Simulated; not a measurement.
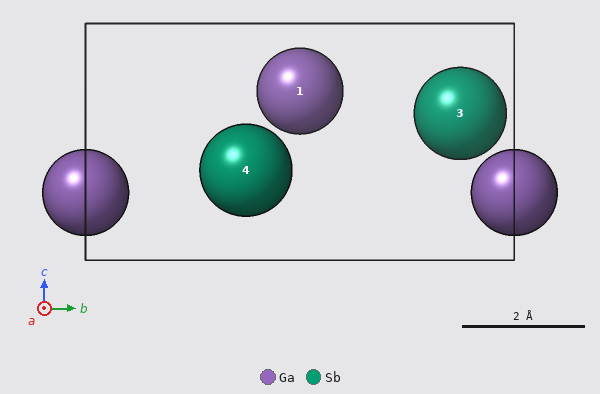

*The structure as given in the input (spheres-only view of the cell of the calculation, set on other vectors, along the a axis; atoms are numbered from 1 in the order of the input).*

# Run report: GaSb, single-point calculation

System: GaSb (P2₁, 4 atoms in the cell).
Method: DFT LDA, scalar-relativistic, plane waves, PAW, PAW set soft_1, no spin polarisation.

The structure derives from a Materials Project entry. Figures and captions count atoms from 1; the log counts them from 0 in places.

**The input**
```yaml
crystal:
  lattice:
    - [4.5596347427, 0.0, 0.0]
    - [-2.2798173714, 3.6904294572, 0.0]
    - [0.0, 0.0, 7.0280426172]
  atoms:
    - { symbol: Ga, position: [0.618911745, 0.3333333333, 0.5004759561] }
    - { symbol: Ga, position: [0.381088255, 0.6666666667, 0.0004759561] }
    - { symbol: Sb, position: [0.7133670642, 0.3333333333, 0.8744240439] }
    - { symbol: Sb, position: [0.2866329358, 0.6666666667, 0.3744240439] }
basis:
  ecutwfc: 420
kpoints:
  mp_grid: { grid: [9, 9, 6] }
hamiltonian:
  xc: lda
  pseudopotentials: { kind: paw, paw: { folder: soft_1 } }
scf:
  occupations: { method: gaussian, width: 0.03 }
output:
  forces: true
  stress: true
  eigenvalues: true
  write_density: true
  write_potential: true
  elf: true
  volumetric_format: npy
```

Machine: 2 threads of Arm Neoverse N1, 98 GiB of memory available, shared host.

Command:
```bash
dft run input.yaml --threads 2 --pin off --max-ram 4096MiB --backend cpu --events-out ev --progress --plain --runs-dir out
```

**What the program printed**
```
Warning: [file] the record states the generating functional pbe (its physics header spells it `PBE`), which answers neither for hamiltonian.xc's functional nor for the lda family's — results may be inconsistent (PPs are generated against a specific XC)
Warning: [file] the record states the generating functional pbe (its physics header spells it `PBE`), which answers neither for hamiltonian.xc's functional nor for the lda family's — results may be inconsistent (PPs are generated against a specific XC)
Engine: dft, aarch64-unknown-linux-gnu
Pseudopotentials: kind: paw
Pseudopotential: Ga, paw, valence charge 13, recommended cutoff 420 eV (normal), [file]
Pseudopotential: Sb, paw, valence charge 15, recommended cutoff 420 eV (normal), [file]
Functional definition: SPW92
  exchange = slater_x
  correlation = pw_c
Crystal: 4 atoms, lattice volume = 118.261 Å³
Basis set: ecut = 420 eV, 2309 PW (Γ)
Bands: 34, of which v1, the nominal top of the filled ones, is band 28 counted from 1 (27 counted from 0)
Symmetry: 2 space group operations
Space group: P21 (ITA 4), of the structure as read, at distance tolerance 4.9e-5 Å
k-points: 164 of 486 (time reversal used)
Non-local potential: Ga, projectors of the file, l = 0: 2, l = 1: 2, l = 2: 3, l = 3: 1
Non-local potential: Sb, projectors of the file, l = 0: 2, l = 1: 2, l = 2: 2, l = 3: 1
PAW form: soft (Blöchl's): semilocal exchange-correlation on the pseudo side does not see the compensation charge
PAW frozen core: Ga, regenerated for the run's functional, and the local potential with it (the file was generated under x = pbe(κ = 0.804, μ = 0.2195149727645171), c = pbe(β = 0.06672455060314922))
PAW frozen core: Sb, regenerated for the run's functional, and the local potential with it (the file was generated under x = pbe(κ = 0.804, μ = 0.2195149727645171), c = pbe(β = 0.06672455060314922))
PAW one-centre angular grid: Ga, 590 points (default); XC on 64 Gauss nodes
PAW one-centre angular grid: Sb, 590 points (default); XC on 64 Gauss nodes
Initial density: superposition of atomic densities (chi_scale 0.1, normalization cell, long waves kept (reshape's long-wave potential 0.00 eV rms))
Initial wavefunctions: pseudopotential atomic-orbital guess
Functional: x = slater, c = lda
SCF iter   1: F=—  HF=-20086.208781 eV  |F-HF|=—  |Δ(HF+E_count)|=         —  Δρ=2.94e-2  dr2=8.41e-1  ethr=3.10e-3  ⟨swp⟩=6.8  Hψ=23280  notcnv=0
preconditioner: auto → Resta (q_TF=auto, 2.409 Å⁻¹)  ε∞=3.2  [insulator: Δε(μ)=0.098 eV  Ē_g=13.910 eV  σ=0.030 eV  W_gap=0.98  n_scr=22 (ndim 8)  ℏωp=20.5 eV  f_vac=0.024  D(μ)=0.02/eV (n_scr^D=0)  ε∞_Penn≈3.2]
SCF iter   2: F=—  HF=-20086.037606 eV  |F-HF|=—  |Δ(HF+E_count)|=   1.71e-1  Δρ=1.64e-2  dr2=2.73e-1  ethr=1.50e-3  ⟨swp⟩=2.0  Hψ=7627  notcnv=0  defer=243
SCF iter   3: F=—  HF=-20085.963077 eV  |F-HF|=—  |Δ(HF+E_count)|=   7.45e-2  Δρ=1.79e-3  dr2=6.32e-3  ethr=4.88e-4  ⟨swp⟩=2.0  Hψ=7388  notcnv=0  defer=243
SCF iter   4: F=—  HF=-20085.962569 eV  |F-HF|=—  |Δ(HF+E_count)|=   5.09e-4  Δρ=1.37e-3  dr2=1.68e-3  ethr=1.13e-5  ⟨swp⟩=2.0  Hψ=10658  notcnv=0  defer=243
SCF iter   5: F=—  HF=-20085.962273 eV  |F-HF|=—  |Δ(HF+E_count)|=   2.96e-4  Δρ=3.86e-4  dr2=3.17e-4  ethr=3.00e-6  ⟨swp⟩=2.0  Hψ=8238  notcnv=0  defer=243
SCF iter   6: F=—  HF=-20085.962249 eV  |F-HF|=—  |Δ(HF+E_count)|=   2.41e-5  Δρ=1.31e-4  dr2=3.26e-5  ethr=5.67e-7  ⟨swp⟩=2.0  Hψ=8282  notcnv=0  defer=243
SCF iter   7: F=—  HF=-20085.962257 eV  |F-HF|=—  |Δ(HF+E_count)|=   8.08e-6  Δρ=3.45e-5  dr2=1.85e-6  ethr=5.83e-8  ⟨swp⟩=2.0  Hψ=8339  notcnv=0  defer=243
SCF iter   8: F=-20085.962258 eV  HF=-20085.962258 eV  |F-HF|=1.52e-8  |Δ(HF+E_count)|=   1.19e-6  Δρ=5.16e-6  dr2=3.32e-8  ethr=1.79e-10  ⟨swp⟩=13.2  Hψ=44520  notcnv=0
SCF 1 converged in 8 iterations: F = -20085.962258 eV  dr2 = 3.32e-8
  greatest PAW one-centre occupation: 0.996 electrons in one spin orbital (limit 2), on the Sb atom at site 2 (counted from 0), in its partial waves of l = 2
SCF converged after 8 iterations
Free energy (F): -20085.962258 eV
Harris-Foulkes:  -20085.962258 eV  (|F-HF|=1.52e-8)
Internal energy: -20085.962225 eV  (E = F + TS)
E sigma→0 (E₀):  -20085.962242 eV
Entropy (-TS):   -0.000033 eV (-0.008 meV/atom)
Fermi energy:    7.159264 eV
--- Per-component energies (eV) ---
  E_band       = -553.806865
  E_kinetic    = 551.794063
  E_local      = -6860.671322  (includes V_loc(G=0)·N_el)
  E_nonlocal   = 604.209803
  E_hartree    = 3491.214393
  E_xc         = -321.474617
  E_vxc        = -293.149574  (∫ρ·V_xc dr)
  E_paw        = -12621.007399  (= ΣΔE_a)
  E_vpaw       = -1538.415216  (= ΣTr[D̂ρ^β])
  E_aug_tail   = -0.000183  (compensation charges beyond the density's cutoff)
  E_ewald      = -4934.601546
  E_core_change = 4.574584  (= ΣΔE_core)
  E_smearing   = -0.000033  (= −TS)
  E_closure    = 0.000000  (closes the sum)
  Σ components = -20085.962258   (vs F -20085.962258, Δ=0.00e0)
--- Forces (eV/Å), atoms counted from 1 ---
  atom   1  Ga     0.07202754     0.29143646    -0.06528381
  atom   2  Ga    -0.07202754    -0.29143646    -0.06528381
  atom   3  Sb    -0.19938370     0.36003868     0.06527950
  atom   4  Sb     0.19938370    -0.36003868     0.06527950
  max |Σ_I F_I| component: 8.62e-6 eV/Å
--- Stress (GPa, compression-positive) ---
       -6.828583       0.474691      -0.000000
        0.474691      -1.164564       0.000000
       -0.000000       0.000000      -1.554489
  P = ⅓ Tr σ = -3.1825 GPa (-31.825 kbar)
--- Band table (eV; the first three rows and the last of 164) ---
  k-point 0: bands = ["-21.5454", "-21.5438", "-21.5428", "-21.5421", "-21.5313", "-21.5297", "-21.5259", "-21.5249", "-21.5203", "-21.5159", "-7.9953", "-7.9742", "-7.9676", "-7.9638", "-7.9609", "-7.9481", "-7.9301", "-7.9273", "-7.9245", "-7.9189", "-4.2269", "-2.5808", "0.8319", "5.6647", "5.9586", "6.6448", "6.8027", "7.1311", "7.1902", "7.2768", "9.3909", "9.9600", "10.2633", "11.0852"]
  k-point 1: bands = ["-21.5453", "-21.5439", "-21.5427", "-21.5421", "-21.5312", "-21.5298", "-21.5258", "-21.5249", "-21.5200", "-21.5162", "-7.9938", "-7.9756", "-7.9675", "-7.9641", "-7.9601", "-7.9490", "-7.9295", "-7.9270", "-7.9244", "-7.9195", "-4.1549", "-2.7715", "1.1646", "5.4884", "5.9164", "6.0679", "6.6628", "7.0746", "7.2075", "7.8895", "9.5114", "10.0750", "10.2287", "10.9798"]
  k-point 2: bands = ["-21.5450", "-21.5442", "-21.5426", "-21.5422", "-21.5308", "-21.5300", "-21.5256", "-21.5251", "-21.5193", "-21.5171", "-7.9899", "-7.9794", "-7.9671", "-7.9651", "-7.9579", "-7.9515", "-7.9280", "-7.9266", "-7.9241", "-7.9212", "-3.9429", "-3.1829", "1.9958", "4.3283", "6.0041", "6.2112", "6.5593", "6.7850", "7.2611", "7.9697", "9.7975", "10.3820", "10.4689", "11.0401"]
  k-point 163: bands = ["-21.5448", "-21.5448", "-21.5414", "-21.5414", "-21.5295", "-21.5295", "-21.5238", "-21.5238", "-21.5182", "-21.5182", "-7.9977", "-7.9977", "-7.9593", "-7.9593", "-7.9452", "-7.9452", "-7.9290", "-7.9290", "-7.9244", "-7.9244", "-2.6191", "-2.6191", "1.0813", "1.0813", "4.7240", "4.7240", "5.4057", "5.4057", "8.4535", "8.4535", "10.1529", "10.1529", "12.2331", "12.2331"]
```

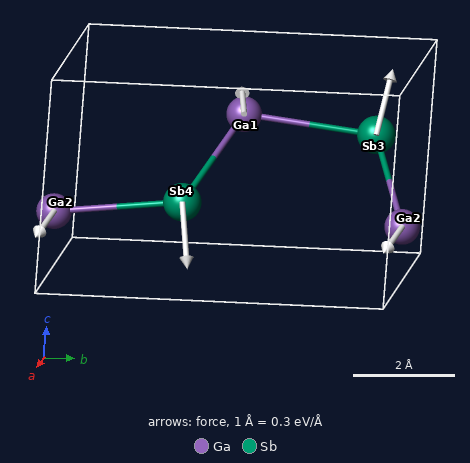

*Forces on the atoms as white arrows (ball-and-stick view of the cell of the calculation, set on other vectors, seen at an oblique angle; atoms are numbered from 1 in the order of the input).*

The largest act on Sb3, Sb4 (0.42 eV/Å); Ga1, Ga2 (0.31 eV/Å). The geometry is not a stationary point of this energy.

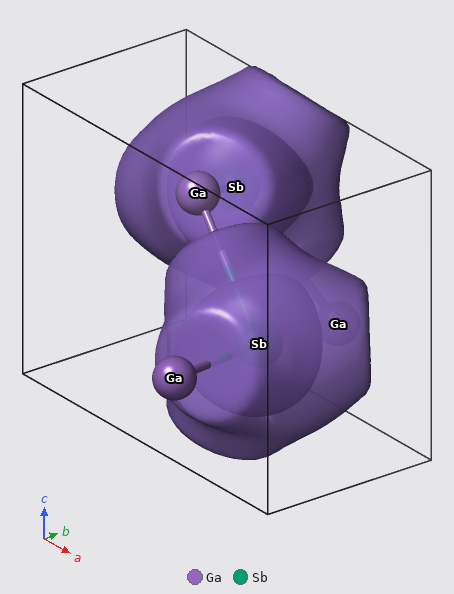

*Isosurface of the electron localisation function at 0.45 (purple), seen slightly off an axis. Core shells and regions of very low density are left out. Sticks mark near contacts. The outline is the cell set on symmetry axes.*

Profiles from the grid: Ga–Sb (2.61 Å): the ELF peaks at about 0.70 between the atoms. Ga–Sb (2.66 Å): the ELF peaks at about 0.70 between the atoms. The fields are those of the smooth PAW valence density.

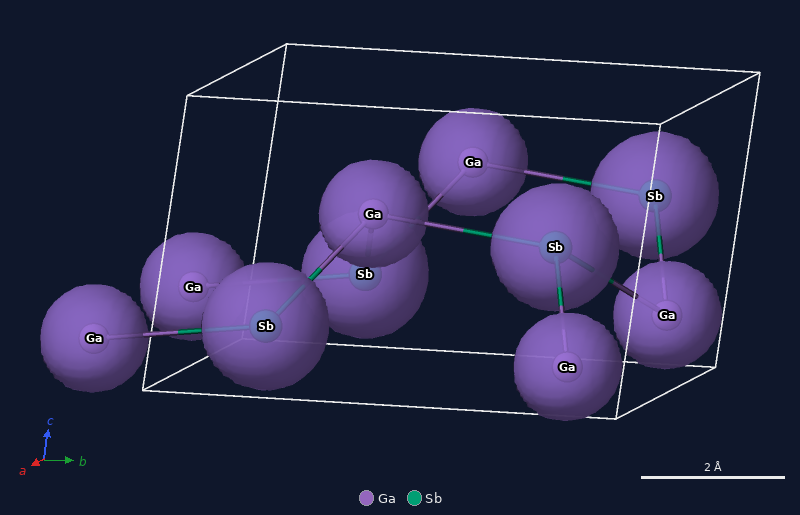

*Isosurface of the valence electron density at 0.8 e/Å³ (purple), seen slightly off an axis. Sticks mark near contacts. The outline is the cell set on symmetry axes.*

At this value the density breaks into separate islands; it holds about 70 % of the electrons treated as valence (semicore included). It is pinched off along the Ga–Sb (2.61 Å), Ga–Sb (2.66 Å) and Ga–Sb (2.73 Å) contacts. On the grid the lowest density along these lines, outside the cores, is 0.42 e/Å³ (Ga–Sb, 2.61 Å), 0.38 e/Å³ (Ga–Sb, 2.66 Å) and 0.35 e/Å³ (Ga–Sb, 2.73 Å).

**Summary**

```tsv
quantity	value
outcome	converged
space group (tolerance 0.01 Å)	P2₁ (4)
electrons treated	56
free energy	−20085.9623 eV
Fermi energy	7.159 eV
gap on the k-point mesh	0.06 eV
pressure	−3.18 GPa
largest force (length of the vector)	0.417 eV/Å
wall time	74 s (CPU time 2.5 min)
peak memory	0.67 GiB
```

Warnings of the run: the PAW datasets were made with another functional.
